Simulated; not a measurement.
# Be (P6_3/mmc) as a conductor: channels at the Fermi level

Aim: how many channels does Be (P6_3/mmc) offer at the Fermi level, and how does that depend on direction?

Method: plane-wave DFT, PBE, PAW files; ballistic transport by layer matching (Landauer), zero bias.

### 1. Starting point

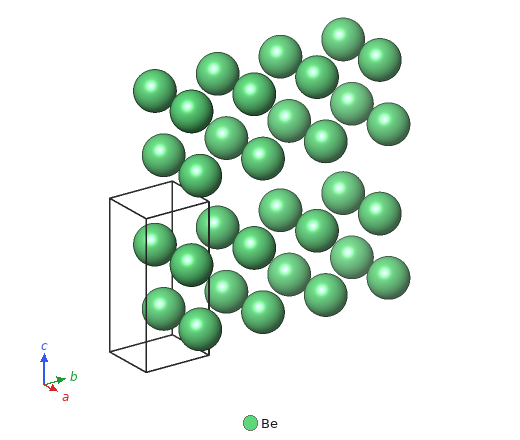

The starting structure, seen slightly off an axis (beryllium green). 2×4×2 cells are drawn.

### 2. Ground state

A single point of the primitive cell comes first: the pressure and the density of states show where the cell and the Fermi level stand, and the states by energy give velocity sums over the whole Fermi surface.

input.yaml

```yaml
crystal:
  lattice:
    - [2.2866, 0.0, 0.0]
    - [-1.1433, 1.9802536883, 0.0]
    - [0.0, 0.0, 3.5833]
  atoms:
    - { symbol: Be, position: [0.3333333333, 0.6666666667, 0.25] }
    - { symbol: Be, position: [0.6666666667, 0.3333333333, 0.75] }
hamiltonian:
  xc: pbe
scf:
  occupations: { method: fermi_dirac, width: 0.05 }
kpoints:
  mp_grid: { grid: [20, 20, 11] }
output:
  states_by_energy: { minimum_broadening: 0.025 }
  dos: { projected: false, e_range: [-8, 6], de: 0.05 }
  forces: true
  stress: true
```

The run is started by

```
> dft run input.yaml --threads 4 --pin off --max-ram 15360MiB --backend cpu --events-out ev --progress --plain --runs-dir out
```

Numbers of over 12 decimals in the logs are rounded to 6 here.

Log:

```text
Engine: dft, x86_64-unknown-linux-gnu
Pseudopotentials: kind: paw
Pseudopotential: Be, paw, valence charge 2, recommended cutoff 420 eV (normal), Be.paw
Functional definition: PBE
  parameter kappa = 0.804
  parameter beta = 0.066725
  exchange = pbe_x(kappa = kappa, mu = beta*pi^2/3)
  correlation = pbe_c(beta = beta)
Crystal: 2 atoms, lattice volume = 16.225 Å³
Basis set: ecut = 420 eV, 311 PW (Γ), exchange–correlation on 32×32×48 points (8 copies of the dense FFT grid, shifted against one another)
Bands: 6, of which v1, the nominal top of the filled ones, is band 2 counted from 1 (1 counted from 0)
Symmetry: 24 space group operations
Space group: P63/mmc (ITA 194), of the structure as read, at distance tolerance 2.5e-5 Å
k-points: 264 of 4400
Non-local potential: Be, projectors of the file, l = 0: 2, l = 1: 2, l = 2: 1
PAW form: soft (Blöchl's): semilocal exchange-correlation on the pseudo side does not see the compensation charge
PAW one-centre angular grid: Be, 110 points (default); XC on 64 Gauss nodes
Initial density: superposition of atomic densities (neutral atoms: chi_scale 0, normalization atom), corrected by the library's trained network
Initial wavefunctions: pseudopotential atomic-orbital guess
Functional: x = pbe(κ = 0.804, μ = 0.219515), c = pbe(β = 0.066725)
SCF iter   1: F=—  HF=-185.524491 eV  |F-HF|=—  |Δ(HF+E_count)|=         —  Δρ=9.13e-4  dr2=8.89e-5  ethr=1.77e-3  ⟨swp⟩=5.4  Hψ=14287  notcnv=0
preconditioner: auto → none  [metal: Δε(μ)=0.045 eV  Ē_g=12.649 eV  σ=0.050 eV  W_gap=0.22  n_scr=2 (ndim 8)  ℏωp=18.4 eV  f_vac=0.000  D(μ)=0.10/eV (n_scr^D=0)  sad-step TF]
SCF iter   2: F=—  HF=-185.524593 eV  |F-HF|=—  |Δ(HF+E_count)|=   1.02e-4  Δρ=5.65e-4  dr2=3.58e-5  ethr=2.22e-6  ⟨swp⟩=1.4  Hψ=3809  notcnv=0
iter 3 did not close the SCF: its close was put off for the readings that it lacked (scf_convergence_deferred on its scf_iter line)
SCF iter   3: F=-185.524575 eV  HF=-185.524575 eV  |F-HF|=2.10e-7  |Δ(HF+E_count)|=   1.79e-5  Δρ=2.17e-5  dr2=4.34e-8  ethr=8.96e-7  ⟨swp⟩=1.0  Hψ=1584  notcnv=0
iter 4 did not close the SCF: its close was put off for the readings that it lacked (scf_convergence_deferred on its scf_iter line)
SCF iter   4: F=-185.524575 eV  HF=-185.524575 eV  |F-HF|=2.39e-10  |Δ(HF+E_count)|=   2.33e-7  Δρ=3.43e-6  dr2=1.49e-9  ethr=1.08e-9  ⟨swp⟩=2.1  Hψ=2010  notcnv=0
iter 5 did not close the SCF: its close was put off for the readings that it lacked (scf_convergence_deferred on its scf_iter line)
SCF iter   5: F=-185.524575 eV  HF=-185.524575 eV  |F-HF|=2.59e-12  |Δ(HF+E_count)|=  2.00e-10  Δρ=4.86e-7  dr2=2.20e-11  ethr=3.72e-11  ⟨swp⟩=1.0  Hψ=1584  notcnv=0
SCF iter   6: F=-185.524575 eV  HF=-185.524575 eV  |F-HF|=1.14e-13  |Δ(HF+E_count)|=  3.58e-12  Δρ=2.39e-8  dr2=6.26e-14  ethr=1.00e-12  ⟨swp⟩=1.0  Hψ=3961  notcnv=0
SCF 1 converged in 6 iterations: F = -185.524575 eV  dr2 = 6.26e-14
  greatest PAW one-centre occupation: 0.355 electrons in one spin orbital (limit 2), on the Be atom at site 1 (counted from 0), in its partial waves of l = 0
NSCF: frozen V_eff on 8 k-points
SCF converged after 6 iterations
Free energy (F): -185.524575 eV
Harris-Foulkes:  -185.524575 eV  (|F-HF|=1.14e-13)
Internal energy: -185.523688 eV  (E = F + TS)
E sigma→0 (E₀):  -185.524132 eV
Entropy (-TS):   -0.000887 eV (-0.443 meV/atom)
Fermi energy:    7.810251 eV
--- Per-component energies (eV) ---
  E_band       = 11.628272
  E_kinetic    = 41.395676
  E_local      = 5.449804  (includes V_loc(G=0)·N_el)
  E_nonlocal   = 8.779966
  E_hartree    = 0.081283
  E_xc         = -39.355832
  E_vxc        = -41.343643  (∫ρ·V_xc dr)
  E_paw        = -119.104589  (= ΣΔE_a)
  E_vpaw       = -2.816096  (= ΣTr[D̂ρ^β])
  E_aug_tail   = -0.000001  (compensation charges beyond the density's cutoff)
  E_ewald      = -82.769995
  E_smearing   = -0.000887  (= −TS)
  E_closure    = 0.000000  (closes the sum)
  Σ components = -185.524575   (vs F -185.524575, Δ=0.00e0)
--- Forces (eV/Å), atoms counted from 1 ---
  atom   1  Be     0.00000000     0.00000000     0.00000000
  atom   2  Be     0.00000000    -0.00000000     0.00000000
  max |Σ_I F_I| component: 3.70e-17 eV/Å
--- Stress (GPa, compression-positive) ---
       -2.915887      -0.000000       0.000000
       -0.000000      -2.915887       0.000000
        0.000000       0.000000      -2.983141
  P = ⅓ Tr σ = -2.9383 GPa (-29.383 kbar)
--- Band table (eV; the first three rows and the last of 264) ---
  k-point 0: bands = ["-3.3180", "3.5820", "8.9966", "23.4618", "23.4618", "26.2893"]
  k-point 1: bands = ["-3.2466", "3.1546", "9.5889", "23.5265", "23.5265", "26.2664"]
  k-point 2: bands = ["-3.0325", "2.2136", "11.0226", "23.7168", "23.7168", "26.1839"]
  k-point 263: bands = ["6.5212", "6.5720", "8.0659", "8.9029", "13.9509", "14.1145"]
```

Wall time 8.8 s (4 threads of AMD EPYC 9R45, shared host); peak memory 0.65 GiB.

Numbers from this step:

* free energy: -185.5246 eV
* energy at zero smearing: -185.5241 eV
* Fermi energy: 7.810 eV
* pressure: -2.938 GPa

Cut short of the highest computed levels, where the bands run out. Table of density of states by energy, zero at the Fermi level; read off at these points:

| energy (eV) | density of states (states/eV a cell) |
| --- | --- |
| -8.00 | 0.307 |
| -7.50 | 0.333 |
| -7.00 | 0.357 |
| -6.50 | 0.383 |
| -6.00 | 0.412 |
| -5.50 | 0.445 |
| -5.00 | 0.512 |
| -4.50 | 0.557 |
| -4.00 | 0.523 |
| -3.50 | 0.489 |
| -3.00 | 0.537 |
| -2.80 | 0.705 |
| -2.50 | 0.554 |
| -2.00 | 0.457 |
| -1.50 | 0.433 |
| -1.00 | 0.273 |
| -0.50 | 0.168 |
| -0.30 | 0.272 |
| 0.00 | 0.126 |
| 0.50 | 0.0960 |
| 1.00 | 0.153 |
| 1.50 | 0.509 |
| 1.85 | 1.12 |
| 2.00 | 1.00 |
| 2.50 | 0.611 |
| 3.00 | 0.515 |
| 3.50 | 0.488 |
| 4.00 | 0.490 |
| 4.50 | 0.480 |
| 5.00 | 0.450 |
| 5.50 | 0.396 |
| 6.00 | 0.744 |

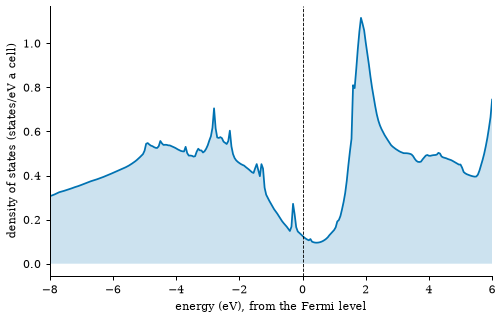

Density of states, plotted against energy.

The pressure of -2.9 GPa shows that this functional would shrink the cell, by an amount that the stiffness sets; the lattice is kept as given.

### 3. Current along the normal of (001)

The cell is set up so that its first two vectors span the (001) plane. A perfect crystal passes every channel, so the count of right-moving states at the Fermi level is the result. The mesh across the current, 42×42, is finer than the density's, because channels open and close sharply across the zone. Energies from -0.27 to 0.27 eV in steps of 0.036 eV cover the slope of the Fermi function at 300 K, so the program can form a conductance.

input.yaml, the sections that differ from step 2:

```yaml
crystal:
  lattice:
    - [2.2866, 0.0, 0.0]
    - [-1.1433, 1.9802536883, 0.0]
    - [0.0, 0.0, 3.5833]
  atoms:
    - { symbol: Be, position: [0.6666666667, 0.3333333333, 0.25] }
    - { symbol: Be, position: [0.3333333333, 0.6666666667, 0.75] }
output:
  transmission:
    leads: [[0, 0]]
    kmesh: [42, 42]
    e_range: [-0.27, 0.27]
    de: 0.036
# hamiltonian, scf, kpoints: as in step 2
```

Log:

```text
[...]
Crystal: 2 atoms, lattice volume = 16.225 Å³
Basis set: ecut = 420 eV, 311 PW (Γ)
Bands: 6, of which v1, the nominal top of the filled ones, is band 2 counted from 1 (1 counted from 0)
Symmetry: 24 space group operations
[...]
k-points: 264 of 4400
[...]
SCF iter   1: F=—  HF=-185.524688 eV  |F-HF|=—  |Δ(HF+E_count)|=         —  Δρ=9.14e-4  dr2=8.92e-5  ethr=1.77e-3  ⟨swp⟩=5.5  Hψ=14292  notcnv=0
[...]
SCF iter   6: F=-185.524683 eV  HF=-185.524683 eV  |F-HF|=0.00e0  |Δ(HF+E_count)|=  2.42e-12  Δρ=2.31e-8  dr2=5.67e-14  ethr=1.00e-12  ⟨swp⟩=1.0  Hψ=3961  notcnv=0
SCF 1 converged in 6 iterations: F = -185.524683 eV  dr2 = 5.67e-14
[...]
transmission: 85 of 845 steps passed
transmission: 170 of 845 steps passed
[...]
transmission: 845 of 845 steps passed
SCF converged after 6 iterations
Free energy (F): -185.524683 eV
[...]
Internal energy: -185.523796 eV  (E = F + TS)
E sigma→0 (E₀):  -185.524239 eV
Entropy (-TS):   -0.000887 eV (-0.443 meV/atom)
Fermi energy:    7.810430 eV
[...]
--- Band table (eV; the first three rows and the last of 264) ---
[...]
--- Transmission ---
  basis      : 37 plane waves across, 5 finite elements along
  points     : 169, standing for a mesh of 42 x 42
  filling    : by the input's occupations and mesh, since the crystals that have channels conduct as metals do. If one of these is a semiconductor, that mesh has misplaced its level
  energies   : 16 from -0.270000 to 0.270000 eV about the Fermi level, 0.036000 eV apart; the leads are filled to 0.000000 eV, and channels, transmission and decay are at 0.018000 eV
  crystal 0  : Be2, at the sites [0, 0], period 3.5833 Å: whole cells are its period
    offset         : up to 0.0000 Å between an atom of the period and one for which it stands
    filled         : 98.4 meV under the level at which it is neutral
    channels       : 1.984127e-1 a spin
    conductance    : 3.2594e14 S/m² at 300 K; may be off by some 0.0 % by where its bands' edges are placed, 12.9 % from the k-mesh, 0.6 % from the distance to neutral
    slowest decay  : 0.0212 /Å at (0.3095, 0.1429)
```

Wall time 3.3 s (4 threads); peak memory 0.36 GiB; 11 s of CPU time.

This step gave:

```
free energy                                : -185.5247 eV
energy at zero smearing                    : -185.5242 eV
cell area                                  : 4.528 Å²
ballistic conductance of the lead          : 3.26e14 S/m²
estimated errors of the lead's conductance : 0, 12.9, 0.6 % (band edges, k-mesh, distance from neutral)
lead conductance per cell                  : 0.1905 G₀
```

Per spin. Open channels, zone mean, lead against energy, zero at the Fermi level:

| energy (eV) | open channels, zone mean, lead |
| --- | --- |
| -0.270 | 0.246 |
| -0.234 | 0.236 |
| -0.198 | 0.229 |
| -0.162 | 0.212 |
| -0.126 | 0.212 |
| -0.090 | 0.198 |
| -0.054 | 0.185 |
| -0.018 | 0.185 |
| 0.018 | 0.198 |
| 0.054 | 0.198 |
| 0.090 | 0.202 |
| 0.126 | 0.185 |
| 0.162 | 0.161 |
| 0.198 | 0.154 |
| 0.234 | 0.158 |
| 0.270 | 0.137 |

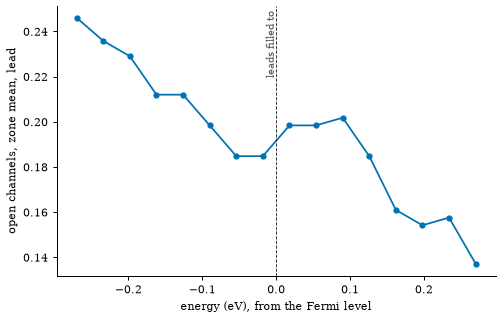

Open channels, zone mean, lead against energy.

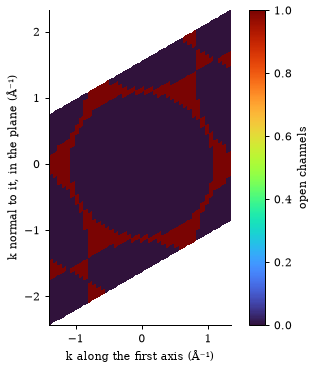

Open channels over k1 and k2. At -0.0180 eV from the Fermi level (the log's summary may quote the solved energy on the other side of it).

K parallel (0, 0); listed up to 1.5 Å⁻¹. The Im kz of the slowest decaying states by energy, zero at the Fermi level:

| energy (eV) | Im kz of the slowest decaying states (Å⁻¹) |
| --- | --- |
| -0.270 | 0.213 |
| -0.234 | 0.211 |
| -0.198 | 0.209 |
| -0.162 | 0.207 |
| -0.126 | 0.205 |
| -0.090 | 0.203 |
| -0.054 | 0.200 |
| -0.018 | 0.198 |
| 0.018 | 0.196 |
| 0.054 | 0.193 |
| 0.090 | 0.191 |
| 0.126 | 0.188 |
| 0.162 | 0.186 |
| 0.198 | 0.183 |
| 0.234 | 0.180 |
| 0.270 | 0.177 |

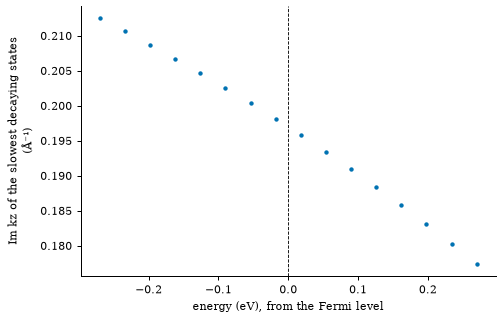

Im kz of the slowest decaying states, plotted against energy.

The program's largest error estimate for it is 13 %, from the k-mesh.

By hand: G/A = G0 N/A = 7.748×10⁻⁵ S × 0.1905 / 4.528×10⁻²⁰ m² = 0.326×10¹⁵ S/m², with N the thermal mean of the channels per spin.

### 4. Current along the normal of (100)

System of this step: Be. It takes space group P6_3/mmc (No. 194, hexagonal). Conventional cell: a = 2.287 Å, b = 2.287 Å, c = 3.583 Å, α = 90.00°, β = 90.00°, γ = 120.00°. Nearest to Be lie 12 Be at 2.23 to 2.29 Å. built on the (1 0 0) plane.

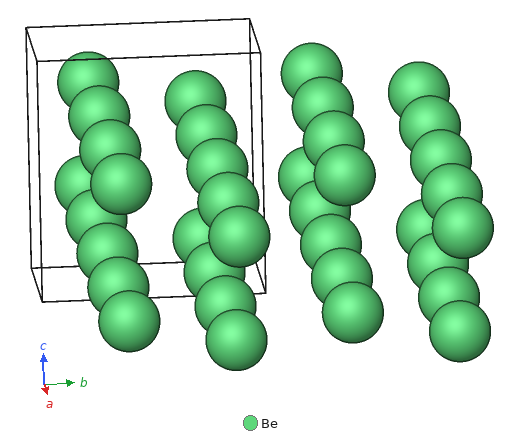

The cell of this step (beryllium green). 4×2×1 cells are drawn. Some periodic images of atoms are drawn too.

input.yaml

```yaml
crystal:
  lattice:
    - [2.2866, 0.0, 0.0]
    - [0.0, 3.5833, 0.0]
    - [0.0, 0.0, 3.9605073766]
  atoms:
    - { symbol: Be, position: [0.5, 0.75, 0.1666666667] }
    - { symbol: Be, position: [0.0, 0.25, 0.3333333333] }
    - { symbol: Be, position: [0.0, 0.75, 0.6666666667] }
    - { symbol: Be, position: [0.5, 0.25, 0.8333333333] }
hamiltonian:
  xc: pbe
scf:
  occupations: { method: fermi_dirac, width: 0.05 }
kpoints:
  mp_grid: { grid: [17, 11, 10] }
output:
  transmission:
    leads: [[0, 0]]
    kmesh: [36, 24]
    e_range: [-0.27, 0.27]
    de: 0.036
```

Log:

```text
[...]
Crystal: 4 atoms, lattice volume = 32.451 Å³
Basis set: ecut = 420 eV, 629 PW (Γ)
Bands: 8, of which v1, the nominal top of the filled ones, is band 4 counted from 1 (3 counted from 0)
Symmetry: 16 space group operations
[...]
k-points: 324 of 1870
[...]
SCF iter   1: F=—  HF=-371.046707 eV  |F-HF|=—  |Δ(HF+E_count)|=         —  Δρ=1.04e-3  dr2=2.37e-4  ethr=1.77e-3  ⟨swp⟩=5.6  Hψ=18783  notcnv=0
[...]
SCF iter   6: F=-371.046661 eV  HF=-371.046661 eV  |F-HF|=5.68e-14  |Δ(HF+E_count)|=  5.63e-12  Δρ=1.84e-8  dr2=7.65e-14  ethr=1.00e-12  ⟨swp⟩=1.0  Hψ=6480  notcnv=0
SCF 1 converged in 6 iterations: F = -371.046661 eV  dr2 = 7.65e-14
[...]
transmission: 125 of 1235 steps passed
transmission: 250 of 1235 steps passed
[...]
transmission: 1235 of 1235 steps passed
SCF converged after 6 iterations
Free energy (F): -371.046661 eV
[...]
Internal energy: -371.044544 eV  (E = F + TS)
E sigma→0 (E₀):  -371.045602 eV
Entropy (-TS):   -0.002117 eV (-0.529 meV/atom)
Fermi energy:    7.910806 eV
[...]
--- Band table (eV; the first three rows and the last of 324) ---
[...]
--- Transmission ---
  basis      : 69 plane waves across, 5 finite elements along
  points     : 247, standing for a mesh of 36 x 24
[...]
crystal 0  : Be4, at the sites [0, 0], period 3.9605 Å: whole cells are its period
[...]
filled         : 25.5 meV under the level at which it is neutral
    channels       : 4.212963e-1 a spin
[...]
slowest decay  : 0.0314 /Å at (0.4167, 0.2083)
```

It took 19 s on 4 threads; peak memory 0.42 GiB; 66 s of CPU time.

This step gave:

- free energy: -371.0467 eV
- energy at zero smearing: -371.0456 eV
- Fermi energy: 7.911 eV
- cell area: 8.194 Å²
- ballistic conductance of the lead: 3.96e14 S/m²
- estimated errors of the lead's conductance: 0, 12.8, 0.3 % (band edges, k-mesh, distance from neutral)
- lead conductance per cell: 0.4188 G₀

Per spin. The open channels, zone mean, lead by energy, zero at the Fermi level:

| energy (eV) | open channels, zone mean, lead |
| --- | --- |
| -0.270 | 0.479 |
| -0.234 | 0.465 |
| -0.198 | 0.456 |
| -0.162 | 0.463 |
| -0.126 | 0.447 |
| -0.090 | 0.421 |
| -0.054 | 0.421 |
| -0.018 | 0.417 |
| 0.018 | 0.421 |
| 0.054 | 0.417 |
| 0.090 | 0.407 |
| 0.126 | 0.426 |
| 0.162 | 0.426 |
| 0.198 | 0.426 |
| 0.234 | 0.433 |
| 0.270 | 0.426 |

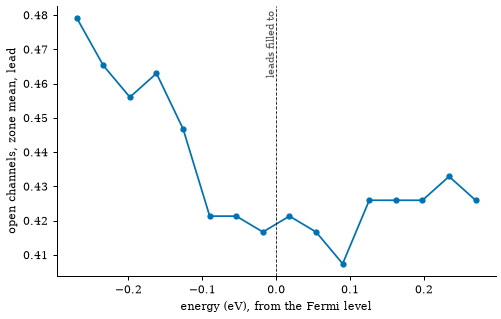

Open channels, zone mean, lead, plotted against energy.

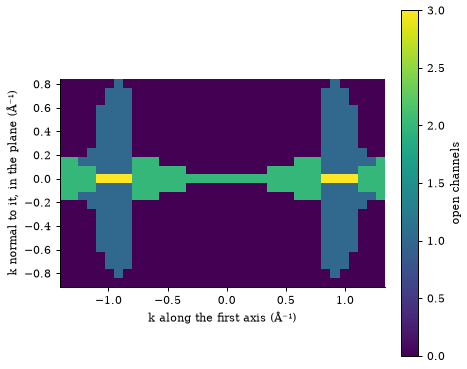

Open channels over k1 and k2. At -0.0180 eV from the Fermi level (the log's summary may quote the solved energy on the other side of it).

K parallel (0, 0); listed up to 1.5 Å⁻¹. Im kz of the slowest decaying states against energy, zero at the Fermi level:

| energy (eV) | decay 1 (Å⁻¹) | decay 2 (Å⁻¹) |
| --- | --- | --- |
| -0.270 | 1.29 | - |
| -0.234 | 1.28 | - |
| -0.198 | 1.27 | - |
| -0.162 | 1.24 | 1.30 |
| -0.126 | 1.18 | 1.34 |
| -0.090 | 1.14 | 1.37 |
| -0.054 | 1.11 | 1.39 |
| -0.018 | 1.09 | 1.40 |
| 0.018 | 1.06 | 1.41 |
| 0.054 | 1.04 | 1.42 |
| 0.090 | 1.01 | 1.43 |
| 0.126 | 0.991 | 1.44 |
| 0.162 | 0.968 | 1.45 |
| 0.198 | 0.946 | 1.46 |
| 0.234 | 0.925 | 1.46 |
| 0.270 | 0.903 | 1.47 |

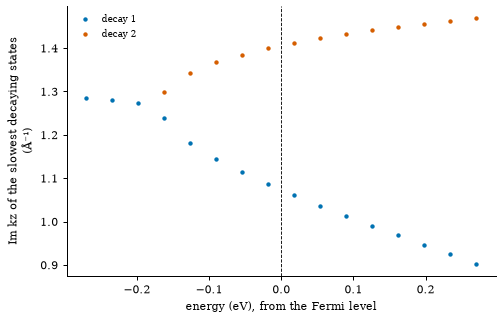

Im kz of the slowest decaying states against energy.

The ballistic conductance of the lead is 4.0e14 S/m², 22 % over the 3.3e14 S/m² of the last finished run, no more than the error estimates, leads' steps apart, of 13 and 13 % together.

[end of part 1 of 3]

[Logs are printed without paths, hosts, clocks, repeated set-up lines and the standing remarks that a program may print on its own settings, such as how far it seeks lower states.]

[Hosts, paths, dates, database ids (printed as entryN), source tags and the programs' standing remarks are cut or masked in the printed files.]
